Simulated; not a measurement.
# Ti2C: energy landscapes, part 2 of 3

Aim: for Ti2C, break the symmetry and see whether a relaxation comes back and disturb the structure and relax it again.

DFT PBEsol, scalar-relativistic, plane waves, PAW. Earlier steps stand in the parts before.

## (5) Relaxing from there

File input.yaml:

```yaml
crystal:
  lattice:
    - [1.5264035953, 0.8812695266, 4.7727429402]
    - [-1.5264035953, 0.8812695266, 4.7727429402]
    - [0.0, -1.7625390533, 4.7727429402]
  atoms:
    - { symbol: Ti, position: [0.2316640439, 0.2502842039, 0.2570048526] }
    - { symbol: Ti, position: [0.7642183605, 0.7553787847, 0.7406655057] }
    - { symbol: C, position: [0.5041175956, 0.4943370114, 0.5023296416] }
basis:
  ecutwfc: 420
kpoints:
  mp_grid: { grid: [12, 12, 12] }
hamiltonian:
  xc: pbesol
scf:
  occupations: { method: gaussian, width: 0.15 }
output:
  forces: true
  stress: true
  eigenvalues: true
relax:
  adjacent_minimum: "off"
  f_tol: 0.01
  max_steps: 80
  cell: { stress_tol: 0.1 }
```

Run with:

```console
$ dft run input.yaml --threads 1 --pin off --max-ram 2560MiB --backend cpu --events-out ev --progress --plain --runs-dir out
```

The program printed:

```text
Warning: RAYON_NUM_THREADS=1 ignored (pool sized by the plan → 1); use --threads N
basis.fft_grid_basis auto: the FFT boxes are laid along the combinations [[1, 0, -1], [0, 1, -1], [0, 0, 1]] of the cell's own vectors, 3.053, 3.053 and 5.088 Å long. The dense box has 24×24×36 points. Along the cell's own vectors, as sized, it would have 36×36×36, 2.25 times as many. basis.fft_grid_basis: typed keeps the cell's own vectors: state it where this run's energies or levels are differenced outside the engine with another run's, or held beside a run that keeps those vectors.
Engine: dft, aarch64-unknown-linux-gnu
Pseudopotentials: kind: paw
Pseudopotential: Ti, paw, valence charge 12, recommended cutoff 420 eV (normal), Ti.paw
Pseudopotential: C, paw, valence charge 4, recommended cutoff 420 eV (normal), C.paw
Functional definition: PBEsol
  exchange = pbesol_x
  correlation = pbesol_c
Crystal: 3 atoms, lattice volume = 38.521 Å³
Basis set: ecut = 420 eV, 735 PW (Γ), FFT grids on a1−a3, a2−a3, a3, exchange–correlation on 48×48×72 points (8 copies of the dense FFT grid, shifted against one another)
Bands: 18, of which v1, the nominal top of the filled ones, is band 14 counted from 1 (13 counted from 0)
Symmetry: 1 space group operations
Space group: P1 (ITA 1), of the structure as read, at distance tolerance 3.4e-5 Å
k-points: 868 of 1728 (time reversal used)
Non-local potential: Ti, projectors of the file, l = 0: 3, l = 1: 2, l = 2: 3, l = 3: 1
Non-local potential: C, projectors of the file, l = 0: 2, l = 1: 2, l = 2: 1
PAW form: soft (Blöchl's): semilocal exchange-correlation on the pseudo side does not see the compensation charge
PAW frozen core: Ti, regenerated for the run's functional, and the local potential with it (the file was generated under x = pbe(κ = 0.804, μ = 0.2195149727645171), c = pbe(β = 0.06672455060314922))
PAW frozen core: C, regenerated for the run's functional, and the local potential with it (the file was generated under x = pbe(κ = 0.804, μ = 0.2195149727645171), c = pbe(β = 0.06672455060314922))
PAW one-centre angular grid: Ti, 590 points (default); XC on 64 Gauss nodes
PAW one-centre angular grid: C, 110 points (default); XC on 64 Gauss nodes
Initial density: superposition of atomic densities (neutral atoms: chi_scale 0, normalization atom), corrected by the library's trained network
Initial wavefunctions: pseudopotential atomic-orbital guess
Functional: x = pbesol(κ = 0.804, μ = 0.12345679012345678), c = pbesol(β = 0.046)
SCF iter   1: F=—  HF=-5196.599284 eV  |F-HF|=—  |Δ(HF+E_count)|=         —  Δρ=8.88e-3  dr2=2.36e-2  ethr=1.77e-3  ⟨swp⟩=4.0  Hψ=63882  notcnv=0
preconditioner: auto → Kerker (q_TF=auto, 2.587 Å⁻¹)  [metal: Δε(μ)=0.003 eV  Ē_g=5.465 eV  σ=0.150 eV  W_gap=0.01  n_scr=14 (ndim 8)  ℏωp=20.7 eV  f_vac=0.000  D(μ)=1.74/eV (n_scr^D=16)]
SCF iter   2: F=—  HF=-5196.593063 eV  |F-HF|=—  |Δ(HF+E_count)|=   6.22e-3  Δρ=4.66e-3  dr2=8.75e-3  ethr=8.41e-5  ⟨swp⟩=1.0  Hψ=22579  notcnv=0
SCF iter   3: F=—  HF=-5196.590726 eV  |F-HF|=—  |Δ(HF+E_count)|=   2.34e-3  Δρ=9.41e-4  dr2=7.81e-4  ethr=3.13e-5  ⟨swp⟩=2.0  Hψ=20072  notcnv=0
SCF iter   4: F=—  HF=-5196.590570 eV  |F-HF|=—  |Δ(HF+E_count)|=   1.56e-4  Δρ=3.50e-4  dr2=6.39e-5  ethr=2.79e-6  ⟨swp⟩=2.0  Hψ=20696  notcnv=0
SCF iter   5: F=—  HF=-5196.590554 eV  |F-HF|=—  |Δ(HF+E_count)|=   1.65e-5  Δρ=8.09e-5  dr2=3.64e-6  ethr=2.28e-7  ⟨swp⟩=2.0  Hψ=21040  notcnv=0
SCF iter   6: F=—  HF=-5196.590553 eV  |F-HF|=—  |Δ(HF+E_count)|=   5.63e-7  Δρ=2.12e-5  dr2=1.65e-7  ethr=1.30e-8  ⟨swp⟩=2.0  Hψ=19941  notcnv=0
SCF iter   7: F=-5196.590553 eV  HF=-5196.590553 eV  |F-HF|=7.21e-9  |Δ(HF+E_count)|=   3.65e-8  Δρ=6.95e-6  dr2=1.71e-8  ethr=3.57e-10  ⟨swp⟩=4.1  Hψ=48988  notcnv=0
SCF 1 converged in 7 iterations: F = -5196.590553 eV  dr2 = 1.71e-8
relax step   1: F+E_penalty+E_count = -5196.59055296 eV  Δ(F+E_penalty+E_count) = +0.000e0 eV  max|allowed force component| = 4.754e-1 eV/Å  Δτ_max = 0.0000 Å  P = -0.566 GPa  Ω = 38.521 Å³  (7 SCF iters, dr2 threshold 1.00e-7 eV, accepted)
Crystal: 3 atoms, lattice volume = 38.795 Å³
Basis set: ecut = 420 eV, 753 PW (Γ), FFT grids on a1−a3, a2−a3, a3, exchange–correlation on 48×48×72 points (8 copies of the dense FFT grid, shifted against one another)
Initial density: handed on by an earlier stage of this run
Initial wavefunctions: those handed on with the density
iter 1 solved again at ethr=4.21e-5 eV; its pass at ethr=3.10e-3 eV (dr2=1.18e-2 eV) is discarded
SCF iter   1: F=—  HF=-5196.613712 eV  |F-HF|=—  |Δ(HF+E_count)|=         —  Δρ=5.23e-3  dr2=1.18e-2  ethr=4.21e-5  ⟨swp⟩=1.0  Hψ=100542  notcnv=0
preconditioner: auto → Kerker (q_TF=auto, 2.584 Å⁻¹)  [metal: Δε(μ)=0.001 eV  Ē_g=5.459 eV  σ=0.150 eV  W_gap=0.00  n_scr=14 (ndim 8)  ℏωp=20.7 eV  f_vac=0.000  D(μ)=1.78/eV (n_scr^D=16)]
SCF iter   2: F=—  HF=-5196.611497 eV  |F-HF|=—  |Δ(HF+E_count)|=   2.21e-3  Δρ=2.67e-3  dr2=3.75e-3  ethr=4.21e-5  ⟨swp⟩=1.0  Hψ=15637  notcnv=0
SCF iter   3: F=—  HF=-5196.610504 eV  |F-HF|=—  |Δ(HF+E_count)|=   9.93e-4  Δρ=5.25e-4  dr2=3.06e-4  ethr=1.34e-5  ⟨swp⟩=2.4  Hψ=20054  notcnv=0
SCF iter   4: F=—  HF=-5196.610427 eV  |F-HF|=—  |Δ(HF+E_count)|=   7.74e-5  Δρ=1.89e-4  dr2=1.72e-5  ethr=1.09e-6  ⟨swp⟩=2.0  Hψ=20294  notcnv=0
SCF iter   5: F=—  HF=-5196.610425 eV  |F-HF|=—  |Δ(HF+E_count)|=   2.20e-6  Δρ=6.10e-5  dr2=1.60e-6  ethr=6.13e-8  ⟨swp⟩=2.0  Hψ=20997  notcnv=0
SCF iter   6: F=-5196.610424 eV  HF=-5196.610424 eV  |F-HF|=2.76e-8  |Δ(HF+E_count)|=   4.05e-7  Δρ=1.27e-5  dr2=6.44e-8  ethr=1.07e-9  ⟨swp⟩=5.1  Hψ=69354  notcnv=0
SCF 2 converged in 6 iterations: F = -5196.610424 eV  dr2 = 6.44e-8
relax step   2: F+E_penalty+E_count = -5196.61042419 eV  Δ(F+E_penalty+E_count) = -1.987e-2 eV  max|allowed force component| = 2.044e-1 eV/Å  Δτ_max = 0.0414 Å  P = -0.623 GPa  Ω = 38.795 Å³  energy of the carried Pulay correction = -2.400e-4 eV  (6 SCF iters, dr2 threshold 3.00e-7 eV, accepted)
Crystal: 3 atoms, lattice volume = 38.435 Å³
iter 1 solved again at ethr=5.62e-6 eV; its pass at ethr=3.10e-3 eV (dr2=1.57e-3 eV) is discarded
SCF iter   1: F=—  HF=-5196.615823 eV  |F-HF|=—  |Δ(HF+E_count)|=         —  Δρ=2.28e-3  dr2=1.62e-3  ethr=5.62e-6  ⟨swp⟩=1.5  Hψ=101479  notcnv=0
preconditioner: auto → Kerker (q_TF=auto, 2.588 Å⁻¹)  [metal: Δε(μ)=0.003 eV  Ē_g=5.467 eV  σ=0.150 eV  W_gap=0.01  n_scr=14 (ndim 8)  ℏωp=20.7 eV  f_vac=0.000  D(μ)=1.80/eV (n_scr^D=16)]
SCF iter   2: F=—  HF=-5196.615418 eV  |F-HF|=—  |Δ(HF+E_count)|=   4.05e-4  Δρ=1.18e-3  dr2=5.19e-4  ethr=5.62e-6  ⟨swp⟩=2.0  Hψ=20616  notcnv=0
SCF iter   3: F=—  HF=-5196.615248 eV  |F-HF|=—  |Δ(HF+E_count)|=   1.69e-4  Δρ=2.32e-4  dr2=2.85e-5  ethr=1.85e-6  ⟨swp⟩=2.0  Hψ=20515  notcnv=0
SCF iter   4: F=—  HF=-5196.615239 eV  |F-HF|=—  |Δ(HF+E_count)|=   9.27e-6  Δρ=7.20e-5  dr2=2.88e-6  ethr=1.02e-7  ⟨swp⟩=2.0  Hψ=20885  notcnv=0
iter 5 did not close the SCF: its close was put off for the readings that it lacked (scf_convergence_deferred on its scf_iter line)
SCF iter   5: F=-5196.615238 eV  HF=-5196.615239 eV  |F-HF|=1.08e-7  |Δ(HF+E_count)|=   6.52e-7  Δρ=1.77e-5  dr2=1.51e-7  ethr=1.03e-8  ⟨swp⟩=2.0  Hψ=20007  notcnv=0
SCF iter   6: F=-5196.615238 eV  HF=-5196.615238 eV  |F-HF|=6.66e-9  |Δ(HF+E_count)|=   4.79e-8  Δρ=4.44e-6  dr2=1.02e-8  ethr=5.40e-10  ⟨swp⟩=2.1  Hψ=59362  notcnv=0
SCF 3 converged in 6 iterations: F = -5196.615238 eV  dr2 = 1.02e-8
relax step   3: F+E_penalty+E_count = -5196.61523849 eV  Δ(F+E_penalty+E_count) = -4.814e-3 eV  max|allowed force component| = 2.968e-2 eV/Å  Δτ_max = 0.0099 Å  P = +0.508 GPa  Ω = 38.435 Å³  energy of the carried Pulay correction = +7.559e-5 eV  (6 SCF iters, dr2 threshold 3.00e-7 eV, accepted)
Crystal: 3 atoms, lattice volume = 38.532 Å³
iter 1 solved again at ethr=7.14e-7 eV; its pass at ethr=3.10e-3 eV (dr2=2.00e-4 eV) is discarded
SCF iter   1: F=—  HF=-5196.615420 eV  |F-HF|=—  |Δ(HF+E_count)|=         —  Δρ=6.22e-4  dr2=2.12e-4  ethr=7.14e-7  ⟨swp⟩=2.0  Hψ=98968  notcnv=0
preconditioner: auto → Kerker (q_TF=auto, 2.587 Å⁻¹)  [metal: Δε(μ)=0.006 eV  Ē_g=5.448 eV  σ=0.150 eV  W_gap=0.02  n_scr=14 (ndim 8)  ℏωp=20.7 eV  f_vac=0.000  D(μ)=1.80/eV (n_scr^D=16)]
SCF iter   2: F=—  HF=-5196.615383 eV  |F-HF|=—  |Δ(HF+E_count)|=   3.71e-5  Δρ=2.34e-4  dr2=2.91e-5  ethr=7.14e-7  ⟨swp⟩=2.0  Hψ=19371  notcnv=0
SCF iter   3: F=—  HF=-5196.615377 eV  |F-HF|=—  |Δ(HF+E_count)|=   5.25e-6  Δρ=7.33e-5  dr2=3.01e-6  ethr=1.04e-7  ⟨swp⟩=2.0  Hψ=19277  notcnv=0
iter 4 did not close the SCF: its close was put off for the readings that it lacked (scf_convergence_deferred on its scf_iter line)
SCF iter   4: F=-5196.615377 eV  HF=-5196.615377 eV  |F-HF|=1.87e-7  |Δ(HF+E_count)|=   5.91e-7  Δρ=2.09e-5  dr2=2.73e-7  ethr=1.08e-8  ⟨swp⟩=2.0  Hψ=19414  notcnv=0
iter 5 did not close the SCF: its close was put off for the readings that it lacked (scf_convergence_deferred on its scf_iter line)
SCF iter   5: F=-5196.615377 eV  HF=-5196.615377 eV  |F-HF|=1.51e-8  |Δ(HF+E_count)|=   7.84e-8  Δρ=6.18e-6  dr2=2.13e-8  ethr=9.76e-10  ⟨swp⟩=2.0  Hψ=20917  notcnv=0
SCF iter   6: F=-5196.615377 eV  HF=-5196.615377 eV  |F-HF|=2.66e-10  |Δ(HF+E_count)|=   3.95e-9  Δρ=1.25e-6  dr2=5.25e-10  ethr=7.62e-11  ⟨swp⟩=2.0  Hψ=47780  notcnv=0
SCF 4 converged in 6 iterations: F = -5196.615377 eV  dr2 = 5.25e-10
relax step   4: F+E_penalty+E_count = -5196.61537677 eV  Δ(F+E_penalty+E_count) = -1.383e-4 eV  max|allowed force component| = 8.089e-4 eV/Å  Δτ_max = 0.0031 Å  P = +0.006 GPa  Ω = 38.532 Å³  energy of the carried Pulay correction = -9.908e-6 eV  (6 SCF iters, dr2 threshold 3.00e-7 eV, accepted)
Initial wavefunctions: pseudopotential atomic-orbital guess (no wavefunctions were taken with the density)
iter 1 solved again at ethr=6.30e-9 eV; its pass at ethr=3.10e-3 eV (dr2=1.76e-6 eV) is discarded
SCF iter   1: F=—  HF=-5196.615385 eV  |F-HF|=—  |Δ(HF+E_count)|=         —  Δρ=1.63e-6  dr2=6.85e-10  ethr=6.30e-9  ⟨swp⟩=2.7  Hψ=106156  notcnv=0
preconditioner: auto → Kerker (q_TF=auto, 2.587 Å⁻¹)  [metal: Δε(μ)=0.005 eV  Ē_g=5.453 eV  σ=0.150 eV  W_gap=0.02  n_scr=14 (ndim 8)  ℏωp=20.7 eV  f_vac=0.000  D(μ)=1.80/eV (n_scr^D=16)]
SCF iter   2: F=—  HF=-5196.615385 eV  |F-HF|=—  |Δ(HF+E_count)|=   3.77e-8  Δρ=7.97e-7  dr2=1.70e-10  ethr=2.45e-12  ⟨swp⟩=2.0  Hψ=28146  notcnv=0
iter 3 did not close the SCF: its close was put off for the readings that it lacked (scf_convergence_deferred on its scf_iter line)
SCF iter   3: F=-5196.615385 eV  HF=-5196.615385 eV  |F-HF|=1.73e-11  |Δ(HF+E_count)|=  6.37e-12  Δρ=2.80e-7  dr2=3.79e-11  ethr=1.00e-12  ⟨swp⟩=1.0  Hψ=15624  notcnv=0
iter 4 did not close the SCF: its close was put off for the readings that it lacked (scf_convergence_deferred on its scf_iter line)
SCF iter   4: F=-5196.615385 eV  HF=-5196.615385 eV  |F-HF|=1.82e-12  |Δ(HF+E_count)|=  8.19e-12  Δρ=7.39e-8  dr2=3.46e-12  ethr=1.00e-12  ⟨swp⟩=1.0  Hψ=15624  notcnv=0
iter 5 did not close the SCF: its close was put off for the readings that it lacked (scf_convergence_deferred on its scf_iter line)
SCF iter   5: F=-5196.615385 eV  HF=-5196.615385 eV  |F-HF|=9.09e-13  |Δ(HF+E_count)|=  9.09e-13  Δρ=2.06e-8  dr2=1.32e-13  ethr=1.00e-12  ⟨swp⟩=1.0  Hψ=15624  notcnv=0
iter 6 did not close the SCF: its close was put off for the readings that it lacked (scf_convergence_deferred on its scf_iter line)
SCF iter   6: F=-5196.615385 eV  HF=-5196.615385 eV  |F-HF|=0.00e0  |Δ(HF+E_count)|=  9.09e-13  Δρ=5.54e-9  dr2=1.06e-14  ethr=1.00e-12  ⟨swp⟩=1.0  Hψ=15624  notcnv=0
SCF iter   7: F=-5196.615385 eV  HF=-5196.615385 eV  |F-HF|=9.09e-13  |Δ(HF+E_count)|=  9.09e-13  Δρ=1.21e-9  dr2=3.49e-16  ethr=1.00e-12  ⟨swp⟩=1.0  Hψ=34720  notcnv=0
SCF 5 converged in 7 iterations: F = -5196.615385 eV  dr2 = 3.49e-16
relax step   5: F+E_penalty+E_count = -5196.61538525 eV  Δ(F+E_penalty+E_count) = -8.476e-6 eV  max|allowed force component| = 8.135e-4 eV/Å  Δτ_max = 0.0000 Å  P = +0.006 GPa  Ω = 38.532 Å³  stress off target by 2.01e-2 GPa  SCF on the basis re-selected at this cell (its energy is not comparable with the rows above)  (7 SCF iters)
basis re-selected at this cell: Δ(F+E_penalty+E_count) = -8.476e-6 eV, ΔP = +0.001 GPa vs the last step (what re-selecting the basis moved, of the pressure what is left beyond the Pulay correction that the steps carried, after the strain that the cell walked since its last selection, with what the two solves' SCF thresholds leave and, on support functions, any second-order correction that the steps lacked; it is no measure of the basis error at this ecutwfc). This SCF's stress stands 2.01e-2 GPa from its target on what of the cell is left free (relax.cell.stress_tol is 1.00e-1 GPa) and its largest allowed force component is 8.13e-4 eV/Å (relax.f_tol is 1.00e-2 eV/Å): within both
SCF converged after 7 iterations
Free energy (F): -5196.615385 eV
Harris-Foulkes:  -5196.615385 eV  (|F-HF|=9.09e-13)
Internal energy: -5196.595152 eV  (E = F + TS)
E sigma→0 (E₀):  -5196.605269 eV
Entropy (-TS):   -0.020233 eV (-6.744 meV/atom)
Fermi energy:    13.581616 eV
--- Per-component energies (eV) ---
  E_band       = -282.902708
  E_kinetic    = 636.235994
  E_local      = -1734.387221  (includes V_loc(G=0)·N_el)
  E_nonlocal   = 42.681821
  E_hartree    = 711.909698
  E_xc         = -243.517471
  E_vxc        = -305.561573  (∫ρ·V_xc dr)
  E_paw        = -2138.956919  (= ΣΔE_a)
  E_vpaw       = -345.691394  (= ΣTr[D̂ρ^β])
  E_aug_tail   = 0.000270  (compensation charges beyond the density's cutoff)
  E_ewald      = -2470.861192
  E_core_change = 0.299869  (= ΣΔE_core)
  E_smearing   = -0.020233  (= −TS)
  E_closure    = 0.000000  (closes the sum)
  Σ components = -5196.615385   (vs F -5196.615385, Δ=0.00e0)
--- Forces (eV/Å), atoms counted from 1 ---
  atom   1  Ti    -0.00032421    -0.00024839     0.00064931
  atom   2  Ti    -0.00007890     0.00031178    -0.00081348
  atom   3  C      0.00040311    -0.00006339     0.00016417
  max |Σ_I F_I| component: 4.47e-10 eV/Å
--- Stress (GPa, compression-positive) ---
        0.002696      -0.001846       0.005950
       -0.001846       0.001697       0.008470
        0.005950       0.008470       0.014702
  P = ⅓ Tr σ = 0.0064 GPa (0.064 kbar)
--- Band table (eV; the first three rows and the last of 868) ---
  k-point 0: bands = ["-42.8222", "-42.7081", "-19.5455", "-18.9797", "-18.9796", "-18.9210", "-18.8969", "-18.8968", "2.1874", "8.6384", "11.0029", "11.0033", "11.5834", "14.0873", "14.0878", "14.6043", "15.5954", "15.5967"]
  k-point 1: bands = ["-42.8170", "-42.7066", "-19.5322", "-19.0060", "-18.9855", "-18.9262", "-18.9226", "-18.9026", "2.2888", "8.7701", "10.5851", "11.0301", "11.8971", "13.9634", "14.1653", "14.6544", "15.3200", "15.6147"]
  k-point 2: bands = ["-42.8023", "-42.7030", "-19.4945", "-19.0758", "-19.0017", "-18.9931", "-18.9432", "-18.9185", "2.5661", "9.1359", "10.0191", "11.0888", "12.1294", "13.6262", "14.3861", "14.7011", "14.8993", "15.7187"]
  k-point 867: bands = ["-42.7897", "-42.7412", "-19.3475", "-19.1307", "-18.9530", "-18.9529", "-18.9240", "-18.9239", "2.4716", "7.8473", "11.1625", "11.1630", "12.7118", "13.6952", "14.4679", "14.4691", "15.4228", "15.4240"]
--- Relaxed structure (4 steps of the walk, 4 accepted, 1 SCFs on fresh bases) ---
  F+E_penalty+E_count = -5196.61538525 eV   max|allowed force component| = 8.135e-4 eV/Å   (the final SCF, on the basis selected at the relaxed cell)
  cell:  # Å, volume = 38.5323 Å³
    - [1.5261338241106044, 0.880801371948142, 4.773220303151429]
    - [-1.5268087090054374, 0.8808288090693173, 4.773431076546037]
    - [-0.0003136812034719433, -1.7632716987846062, 4.773628790081786]
  atoms:
    - { symbol: Ti, position: [0.24588525465960148, 0.24578956068944385, 0.2456989138219158] }
    - { symbol: Ti, position: [0.754120095989233, 0.7542053600473368, 0.7543026430342374] }
    - { symbol: C, position: [0.4999946493511664, 0.5000050792632195, 0.4999984430438472] }
```

Run time: 6.5 min. Hardware: 1 thread of Arm Neoverse V1, shared host; peak memory 0.9 GiB.

The steps of the relaxation:

| step | E - E(step 1) (eV/cell) | largest force component (eV/Å) | pressure (GPa) | volume (Å³) |
| --- | --- | --- | --- | --- |
| 1 | 0.0000 | 0.4754 | -0.57 | 38.52 |
| 2 | -0.0199 | 0.2044 | -0.62 | 38.80 |
| 3 | -0.0247 | 0.0297 | 0.51 | 38.44 |
| 4 | -0.0248 | 0.0008 | 0.01 | 38.53 |
| 5 | -0.0248 | 0.0008 | 0.01 | 38.53 |

Step 1 is the start. Step 5 repeats the geometry before it on a plane-wave basis chosen anew for that cell, so its energy need not be comparable with the rows above.

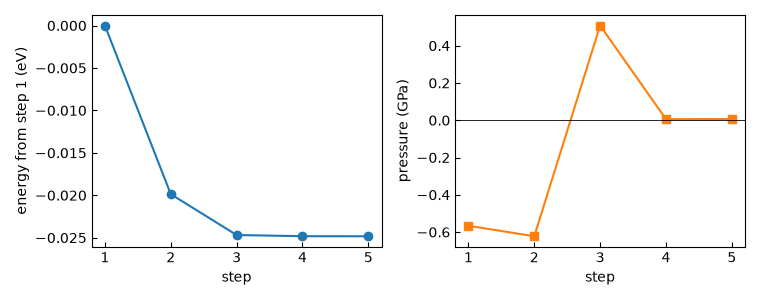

Energy and pressure along the relaxation.

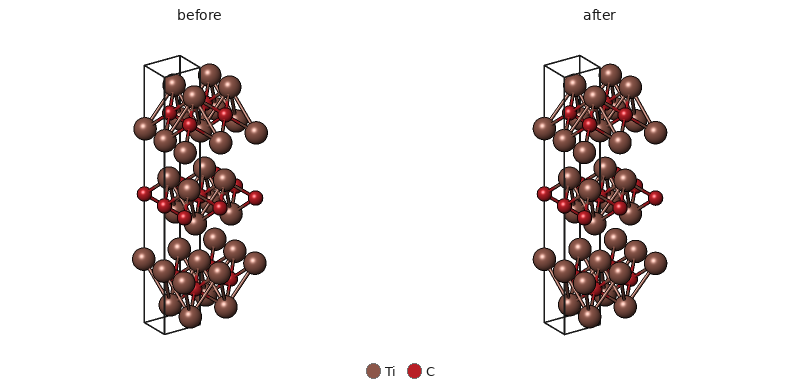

The structure before (left) and after (right) the relaxation, drawn at the same scale. The change is too small to see at this scale.

|  | before | after | change |
| --- | --- | --- | --- |
| a (Å) | 5.088 | 5.088 | 0.0 % |
| b (Å) | 5.088 | 5.088 | 0.0 % |
| c (Å) | 5.088 | 5.089 | 0.0 % |
| volume (Å³/atom) | 12.84 | 12.84 | 0.0 % |
| shortest distance (Å) | 2.056 | 2.095 | +1.9 % |
| space group (0.01 Å) | P1 | R-3m | changed |

## (6) Breaking the symmetry

Cell sheared at random, sigma 0.03, atoms nudged by 0.01 Å. Displacements in the unstrained cell, with the mean shift removed:

| atom | ux (Å) | uy (Å) | uz (Å) |
| --- | --- | --- | --- |
| Ti1 | -0.001 | -0.002 | 0.010 |
| Ti2 | -0.001 | -0.001 | -0.010 |
| C3 | 0.002 | 0.002 | 0.000 |

Strain (xx, yy, zz, yz, xz, xy; engineering shear): (0.0228, -0.0280, 0.0051, -0.0047, 0.0005, 0.0832).

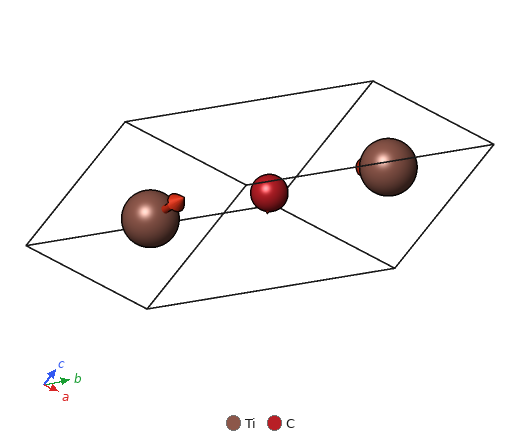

The displacements as arrows, enlarged. Each atom of the cell is drawn once.

## (7) Single point of the disturbed structure

File input.yaml:

```yaml
crystal:
  lattice:
    - [1.5991161727, 0.9089776114, 4.7956308934]
    - [-1.5234374262, 0.781927778, 4.7948868424]
    - [-0.07218901, -1.7243412997, 4.8014326864]
  atoms:
    - { symbol: Ti, position: [0.2457809957, 0.2466247624, 0.2472402807] }
    - { symbol: Ti, position: [0.7529543081, 0.7537005985, 0.7537036007] }
    - { symbol: C, position: [0.5012646962, 0.4996746391, 0.4990561186] }
basis:
  ecutwfc: 420
kpoints:
  mp_grid: { grid: [12, 12, 12] }
hamiltonian:
  xc: pbesol
scf:
  occupations: { method: gaussian, width: 0.15 }
output:
  forces: true
  stress: true
  eigenvalues: true
```

Run with:

```console
$ dft run input.yaml --threads 1 --pin off --max-ram 2560MiB --backend cpu --events-out ev --progress --plain --runs-dir out
```

The program printed, cut to the lines that bear on the results:

```text
Warning: RAYON_NUM_THREADS=1 ignored (pool sized by the plan → 1); use --threads N
[...]
[... 4 set-up lines as earlier in the session ...]
[...]
Crystal: 3 atoms, lattice volume = 38.428 Å³
[...]
  atom   3  C     -0.05546485    -0.05917384     0.01328597
[...]
--- Stress (GPa, compression-positive) ---
       -5.150834     -11.420917       0.021759
      -11.420917       8.506396       0.767895
        0.021761       0.767896      -1.753805
  P = ⅓ Tr σ = 0.5339 GPa (5.339 kbar)
--- Band table (eV; the first three rows and the last of 868) ---
  k-point 0: bands = ["-42.7645", "-42.6551", "-19.4830", "-18.9599", "-18.9031", "-18.8583", "-18.8468", "-18.7807", "2.2225", "8.6951", "10.7512", "11.5688", "11.6160", "13.7725", "14.5092", "14.6116", "15.5005", "15.8686"]
[...]
```

Run time: 58 s. Hardware: 1 thread of Arm Neoverse V1, shared host; peak memory 0.85 GiB.

(Continued in part 3 of 3.)
